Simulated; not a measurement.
# Monte Carlo simulation of the spins in Gd

Gadolinium (Gd, space group P6₃/mmc, No. 194), with a = 3.636 Å and c = 5.783 Å. Classical Heisenberg spins (512 of them), simulated by Monte Carlo with exchange couplings computed with PBEsol with a Hubbard term (U − J = 6.0 eV on Gd, a chosen value on which the result depends).

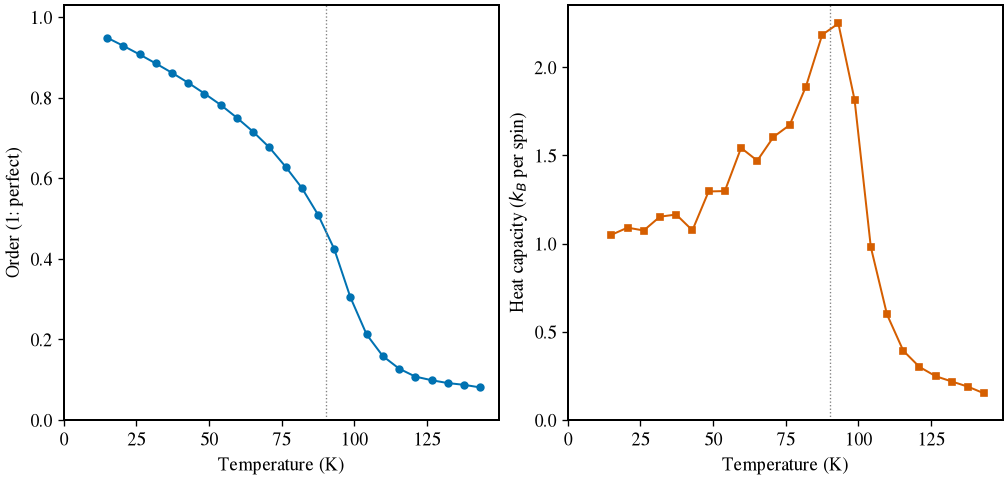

The heat capacity peaks near 90 K, where the ferromagnetic order breaks down; the grid of temperatures makes this uncertain by some 6 K. Mean-field theory with the same couplings puts the transition at 121 K, about 30 % higher, because it leaves out the fluctuations of neighbouring spins. The measured transition lies at 293 K. Above the peak a little order remains because the simulated piece of crystal is finite, and the scatter of the points is statistical. Towards low temperature the heat capacity tends to one k_B per spin, not to zero: the spins are classical vectors.

Measured cost: 27 min on 4 threads of Arm Neoverse V2, shared host (SCF, exchange couplings and bands, from a saved state, PBEsol+U, spin-polarised, Gd, 2 atoms, k-mesh 12×12×8, cutoff 420 eV). The earlier runs whose files it reads are not counted.
